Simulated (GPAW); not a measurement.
# CaMg₂Bi₂: electron bands

CaMg₂Bi₂ (space group P3̄m1, No. 164), with a = 4.730 Å and c = 7.680 Å. The plot shows bands computed with LDA in GPAW (a plane-wave cutoff of 450 eV). Dots are the computed points. Zero is the top of the valence band.

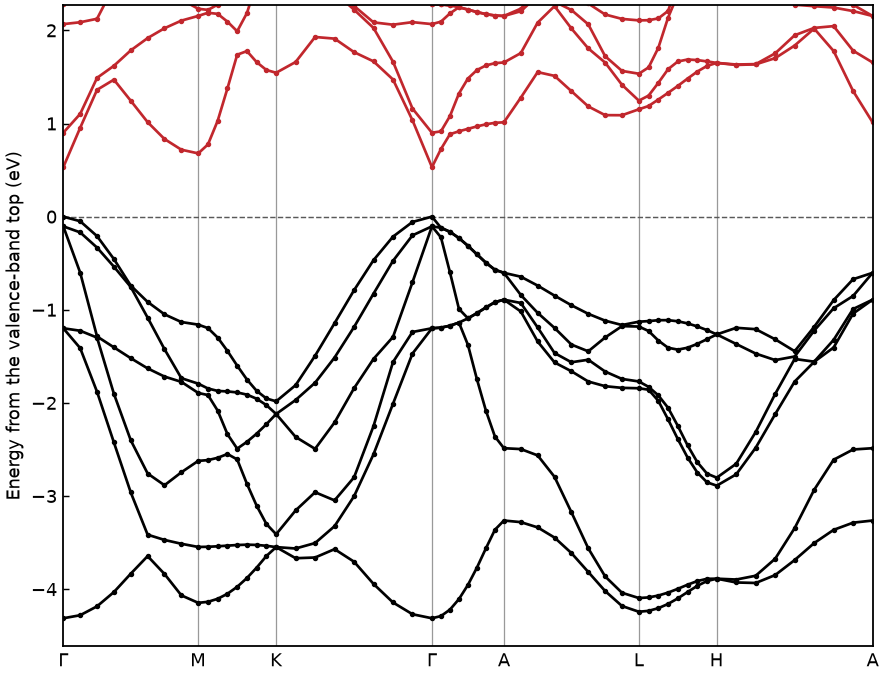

Both band edges lie at Γ on this path. The gap is 0.53 eV and direct on this path, to within 0.01 eV. The top valence bands (6 of them) reach down to −4.3 eV. No spin–orbit coupling is included, which for Bi changes the bands noticeably.

| point | highest filled (eV) | lowest empty (eV) | difference (eV) |
| --- | --- | --- | --- |
| Γ | 0.00 | 0.53 | 0.53 |
| M | −1.16 | 0.68 | 1.84 |
| K | −1.98 | 1.54 | 3.53 |
| A | −0.60 | 1.01 | 1.62 |
| L | −1.13 | 1.15 | 2.28 |
| H | −1.26 | 1.65 | 2.92 |

Measured cost of this study's runs, whether or not they are used above (GPAW, LDA, CaMg2Bi2, 5 atoms, cutoff 450 eV), all on 4 MPI ranks of AMD EPYC 9R14 (Zen 4), shared host:

| run | k-mesh | wall time |
| --- | --- | --- |
| SCF | 6×6×4 | 31 s |
| bands | – | 49 s |

Each time is that of one step. Some steps read the files of earlier runs, which need not all be listed here.
